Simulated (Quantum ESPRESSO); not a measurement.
## Magnetic state of BaMn2As2 from several starts

Aim: find out which collinear order of BaMn2As2 costs least.

Main program and level: Quantum ESPRESSO 7.5; PBEsol; plane waves with GBRV 1.5 PBEsol potentials, no spin-orbit coupling.

**Measured values to reproduce.**

For BaMn2As2 (literature sample), “Short- and long-range magnetic order in LaMnAsO” (2015, arxiv:1512.07085) quotes earlier work: moment (ordered moment per Mn at low temperature) 3.88 ± 0.04 μB [literature value in a comparison table; exact low temperature not stated].

## (1) Starting point

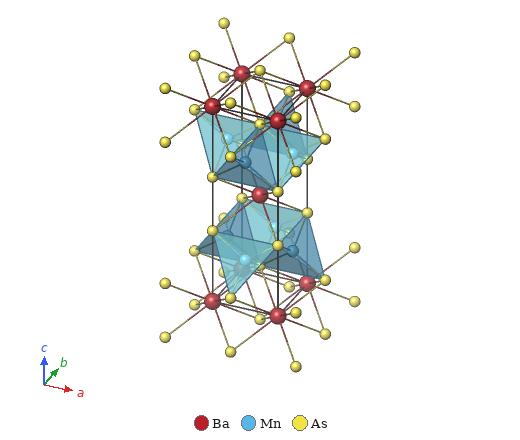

Start, viewed from a free direction; barium red, manganese blue, arsenic yellow. This picture shows the conventional cell, with its axes. Some periodic images of atoms are drawn too.

Coordinates:

```cif
data_structure
_symmetry_space_group_name_H-M 'I4/mmm'
_symmetry_Int_Tables_number 139
_cell_length_a 4.2637
_cell_length_b 4.2637
_cell_length_c 13.3810
_cell_angle_alpha 90.000
_cell_angle_beta 90.000
_cell_angle_gamma 90.000
_cell_volume 243.25
loop_
_atom_site_label
_atom_site_type_symbol
_atom_site_symmetry_multiplicity
_atom_site_Wyckoff_symbol
_atom_site_fract_x
_atom_site_fract_y
_atom_site_fract_z
_atom_site_occupancy
Ba1 Ba 2 a 0.00000 0.00000 0.00000 1
Mn1 Mn 4 d 0.00000 0.50000 0.25000 1
As1 As 4 e 0.50000 0.50000 0.13808 1
```

The cell comes from Materials Project 2023-11-01, a database of computed structures, and need not be the stable phase.

## (2) Run 1 (ferro ++)

The signs are those of the starting moments on the seeded atoms, the atoms that are given a moment.

Input file pw.in:

```
&CONTROL
  calculation = 'scf'
  prefix = 'pwscf'
  outdir = './tmp'
  pseudo_dir = './pseudo'
  disk_io = 'nowf'
/
&SYSTEM
  ibrav = 0
  celldm(1) = 8
  nat = 5
  ntyp = 3
  ecutwfc = 40
  ecutrho = 280
  nbnd = 38
  occupations = 'smearing'
  smearing = 'fd'
  degauss = 0.00734986
  nspin = 2
  starting_magnetization(1) = 0
  starting_magnetization(2) = 0.2333
  starting_magnetization(3) = 0
/
&ELECTRONS
  conv_thr = 1d-08
  electron_maxstep = 150
  mixing_beta = 0.3
/
ATOMIC_SPECIES
Ba    137.3270 ba_pbesol_v1.uspp.F.UPF
Mn     54.9380 mn_pbesol_v1.5.uspp.F.UPF
As     74.9216 as_pbesol_v1.uspp.F.UPF
CELL_PARAMETERS alat
  -0.5035741596993    0.5035741596993    1.5803981602362
   0.5035741596993   -0.5035741596993    1.5803981602362
   0.5035741596993    0.5035741596993   -1.5803981602362
ATOMIC_POSITIONS crystal
Ba      0.0000000000    0.0000000000    0.0000000000
Mn      0.7500000000    0.2500000000    0.5000000000
Mn      0.2500000000    0.7500000000    0.5000000000
As      0.6380767200    0.6380767200    0.0000000000
As      0.3619232800    0.3619232800    0.0000000000
K_POINTS automatic
8 8 8 0 0 0
```

On the command line:

```sh
$ OMP_NUM_THREADS=1 mpirun -n 4 pw.x -nk 4 -in pw.in > pw.out
```

Log:

```text
Program PWSCF v.7.5 starts

     Message from routine setup:
     using ibrav=0 with symmetry is DISCOURAGED, use correct ibrav instead

     K-points division:     npool     =       4
     Subspace diagonalization in iterative solution of the eigenvalue problem:

     G-vector sticks info
     --------------------
     sticks:   dense  smooth     PW     G-vecs:    dense   smooth      PW
     Sum        3205    1821    643                64911    28015    5807

     Using Slab Decomposition

     bravais-lattice index     =            0
     lattice parameter (alat)  =       8.0000  a.u.
     unit-cell volume          =     820.7735 (a.u.)^3
     number of atoms/cell      =            5
     number of atomic types    =            3
     number of electrons       =        50.00
     number of Kohn-Sham states=           38
     kinetic-energy cutoff     =      40.0000  Ry
     charge density cutoff     =     280.0000  Ry
     scf convergence threshold =      1.0E-08
     mixing beta               =       0.3000
     number of iterations used =            8  plain     mixing
     Exchange-correlation= SLA  PW   PSX  PSC
                           (   1   4  10   8   0   0   0)

     celldm(1)=   8.000000  celldm(2)=   0.000000  celldm(3)=   0.000000
     celldm(4)=   0.000000  celldm(5)=   0.000000  celldm(6)=   0.000000

     crystal axes: (cart. coord. in units of alat)
               a(1) = (  -0.503574   0.503574   1.580398 )
               a(2) = (   0.503574  -0.503574   1.580398 )
               a(3) = (   0.503574   0.503574  -1.580398 )

     reciprocal axes: (cart. coord. in units 2 pi/alat)
               b(1) = ( -0.000000  0.992902  0.316376 )
               b(2) = (  0.992902 -0.000000  0.316376 )
               b(3) = (  0.992902  0.992902  0.000000 )

     PseudoPot. # 1 for Ba read from file:
     ba_pbesol_v1.uspp.F.UPF
     Pseudo is Ultrasoft + core correction, Zval = 10.0
     Generated by new atomic code, or converted to UPF format
     Using radial grid of  907 points,  7 beta functions with:
                l(1) =   0
                l(2) =   0
                l(3) =   1
                l(4) =   1
                l(5) =   2
                l(6) =   2
                l(7) =   3
     Q(r) pseudized with  6 coefficients,  rinner =    1.700   1.700   1.700
                                                       1.700   1.700   1.700
                                                       1.700

     PseudoPot. # 2 for Mn read from file:
     mn_pbesol_v1.5.uspp.F.UPF
     Pseudo is Ultrasoft + core correction, Zval = 15.0
     Generated by new atomic code, or converted to UPF format
     Using radial grid of  859 points,  6 beta functions with:
                l(1) =   0
                l(2) =   0
                l(3) =   1
                l(4) =   1
                l(5) =   2
                l(6) =   2
     Q(r) pseudized with  8 coefficients,  rinner =    0.950   0.950   0.950
                                                       0.950   0.950

     PseudoPot. # 3 for As read from file:
     as_pbesol_v1.uspp.F.UPF
     Pseudo is Ultrasoft + core correction, Zval =  5.0
     Generated by new atomic code, or converted to UPF format
     Using radial grid of  875 points,  6 beta functions with:
                l(1) =   0
                l(2) =   0
                l(3) =   1
                l(4) =   1
                l(5) =   2
                l(6) =   2
     Q(r) pseudized with  8 coefficients,  rinner =    1.300   1.300   1.300
                                                       1.300   1.300

     atomic species   valence    mass     pseudopotential
     Ba               10.00   137.32700     Ba( 1.00)
     Mn               15.00    54.93800     Mn( 1.00)
     As                5.00    74.92160     As( 1.00)

     Starting magnetic structure
     atomic species   magnetization
     Ba              0.000
     Mn              0.233
     As              0.000

     16 Sym. Ops., with inversion, found

   Cartesian axes

     site n.     atom                  positions (alat units)
         1        Ba     tau(   1) = (   0.0000000   0.0000000   0.0000000  )
         2        Mn     tau(   2) = (   0.0000000   0.5035742   0.7901991  )
         3        Mn     tau(   3) = (   0.5035742   0.0000000   0.7901991  )
         4        As     tau(   4) = (  -0.0000000   0.0000000   2.0168305  )
         5        As     tau(   5) = (  -0.0000000  -0.0000000   1.1439658  )

     number of k points=    59  Fermi-Dirac smearing, width (Ry)=  0.0073
                       cart. coord. in units 2pi/alat
        k(    1) = (   0.0000000   0.0000000   0.0000000), wk =   0.0019531
        k(    2) = (   0.1241128   0.1241128   0.0000000), wk =   0.0078125
        k(    3) = (   0.2482256   0.2482256   0.0000000), wk =   0.0078125
        k(    4) = (   0.3723384   0.3723384   0.0000000), wk =   0.0078125
        k(    5) = (  -0.4964512  -0.4964512   0.0000000), wk =   0.0039062
        [... 54 further k-points ...]

     Dense  grid:    64911 G-vectors     FFT dimensions: (  75,  75,  75)

     Smooth grid:    28015 G-vectors     FFT dimensions: (  60,  60,  60)

     Check: negative core charge=   -0.000019
     Generating pointlists ...
     new r_m :   0.3445 (alat units)  2.7563 (a.u.) for type    1
     new r_m :   0.2539 (alat units)  2.0309 (a.u.) for type    2
     new r_m :   0.2539 (alat units)  2.0309 (a.u.) for type    3

     Initial potential from superposition of free atoms

     starting charge      48.9856, renormalised to      50.0000

     negative rho (up, down):  4.925E-02 4.927E-02
     Starting wfcs are   47 randomized atomic wfcs

     Self-consistent Calculation

     iteration #  1     ecut=    40.00 Ry     beta= 0.30
     Davidson diagonalization with overlap
     ethr =  1.00E-02,  avg # of iterations =  2.9

     negative rho (up, down):  4.741E-02 4.746E-02

     total energy              =    -572.02000257 Ry
     estimated scf accuracy    <       1.47284148 Ry

     total magnetization       =     6.38 Bohr mag/cell
     absolute magnetization    =     6.67 Bohr mag/cell

     iteration #  2     ecut=    40.00 Ry     beta= 0.30
     Davidson diagonalization with overlap
     ethr =  2.95E-03,  avg # of iterations =  2.4

     negative rho (up, down):  4.704E-02 4.711E-02

     total energy              =    -572.07021018 Ry
     estimated scf accuracy    <       3.04787368 Ry

     total magnetization       =     4.95 Bohr mag/cell
     absolute magnetization    =     5.76 Bohr mag/cell

     iteration #  3     ecut=    40.00 Ry     beta= 0.30
     Davidson diagonalization with overlap
     ethr =  2.95E-03,  avg # of iterations =  1.4

     negative rho (up, down):  4.586E-02 4.606E-02

     total energy              =    -572.42561276 Ry
     estimated scf accuracy    <       0.09500682 Ry

     total magnetization       =     7.24 Bohr mag/cell
     absolute magnetization    =     7.52 Bohr mag/cell

     [... further iterations left out ...]

     iteration # 10     ecut=    40.00 Ry     beta= 0.30
     Davidson diagonalization with overlap
     ethr =  2.09E-08,  avg # of iterations =  4.5

     negative rho (up, down):  4.399E-02 4.470E-02

     total energy              =    -572.44413167 Ry
     estimated scf accuracy    <       0.00000280 Ry

     total magnetization       =     7.86 Bohr mag/cell
     absolute magnetization    =     8.23 Bohr mag/cell

     iteration # 11     ecut=    40.00 Ry     beta= 0.30
     Davidson diagonalization with overlap
     ethr =  5.60E-09,  avg # of iterations =  3.7

     negative rho (up, down):  4.399E-02 4.471E-02

     total energy              =    -572.44413493 Ry
     estimated scf accuracy    <       0.00000123 Ry

     total magnetization       =     7.85 Bohr mag/cell
     absolute magnetization    =     8.22 Bohr mag/cell

     iteration # 12     ecut=    40.00 Ry     beta= 0.30
     Davidson diagonalization with overlap
     ethr =  2.46E-09,  avg # of iterations =  2.5

     negative rho (up, down):  4.399E-02 4.471E-02

     total energy              =    -572.44413552 Ry
     estimated scf accuracy    <       0.00000006 Ry

     total magnetization       =     7.85 Bohr mag/cell
     absolute magnetization    =     8.22 Bohr mag/cell

     iteration # 13     ecut=    40.00 Ry     beta= 0.30
     Davidson diagonalization with overlap
     ethr =  1.16E-10,  avg # of iterations =  4.6

     negative rho (up, down):  4.399E-02 4.471E-02

     Magnetic moment per site  (integrated on atomic sphere of radius R)
     atom   1 (R=0.345)  charge=  8.0186  magn=  0.0512
     atom   2 (R=0.254)  charge= 13.3058  magn=  3.6262
     atom   3 (R=0.254)  charge= 13.3058  magn=  3.6262
     atom   4 (R=0.254)  charge=  3.0545  magn= -0.0608
     atom   5 (R=0.254)  charge=  3.0545  magn= -0.0608

     End of self-consistent calculation

     Number of k-points >= 100: set verbosity='high' to print the bands.

     the Fermi energy is     9.0440 ev

!    total energy              =    -572.44413559 Ry
     estimated scf accuracy    <          7.3E-09 Ry
     smearing contrib. (-TS)   =      -0.01102488 Ry
     internal energy E=F+TS    =    -572.43311071 Ry

     The total energy is F=E-TS. E is the sum of the following terms:
     one-electron contribution =    -374.28177733 Ry
     hartree contribution      =     203.59145185 Ry
     xc contribution           =    -142.86730100 Ry
     ewald contribution        =    -258.87548423 Ry

     total magnetization       =     7.85 Bohr mag/cell
     absolute magnetization    =     8.22 Bohr mag/cell

     convergence has been achieved in  13 iterations

=------------------------------------------------------------------------------=
   JOB DONE.
=------------------------------------------------------------------------------=
```

Elapsed: 3.9 min, on 4 MPI ranks of Arm Neoverse V1, shared host; peak memory 1.1 GiB; 16 min of CPU time.

Spin moment in the atom's sphere by atom:

| atom | spin moment in the atom's sphere (μB) |
| --- | --- |
| Ba1 | 0.05 |
| Mn2 | 3.63 |
| Mn3 | 3.63 |
| As4 | -0.06 |
| As5 | -0.06 |

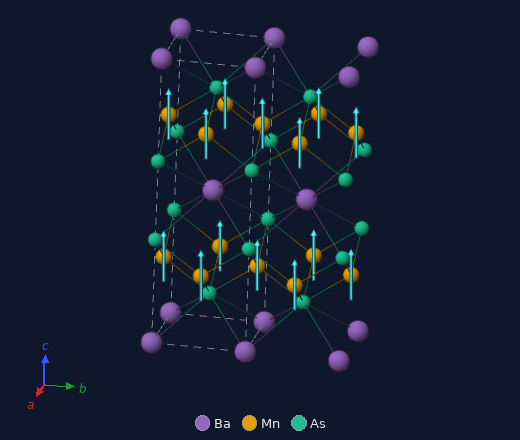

Spin moment in the atom's sphere as arrows, the longest 3.63 μB. Up and down stand for the sign. Arrows give size and sign along the axis of quantisation, drawn up and down the page. 1×2×1 conventional cells are drawn. Some periodic images of atoms are drawn too.

Numbers from this step:

```yaml
smearing_term_ts: 0.1500 eV
magnetization: 7.85 μB
absolute_magnetization: 8.22 μB
final_state: ferromagnetic
```

[end of part 1 of 2]

[Logs and program files are shortened in this print: banners, set-up blocks, solver, clock and traceback lines can be left out without a mark of their own.]

[Logs are printed without paths, hosts, clocks, repeated set-up lines and the standing remarks that a program may print on its own settings, such as how far it seeks lower states.]

[Hosts, paths, dates, database ids (printed as entryN), source tags and the programs' standing remarks are cut or masked in the printed files.]

[Where a cell is said to come from a database of computed structures, the database is the Materials Project.]
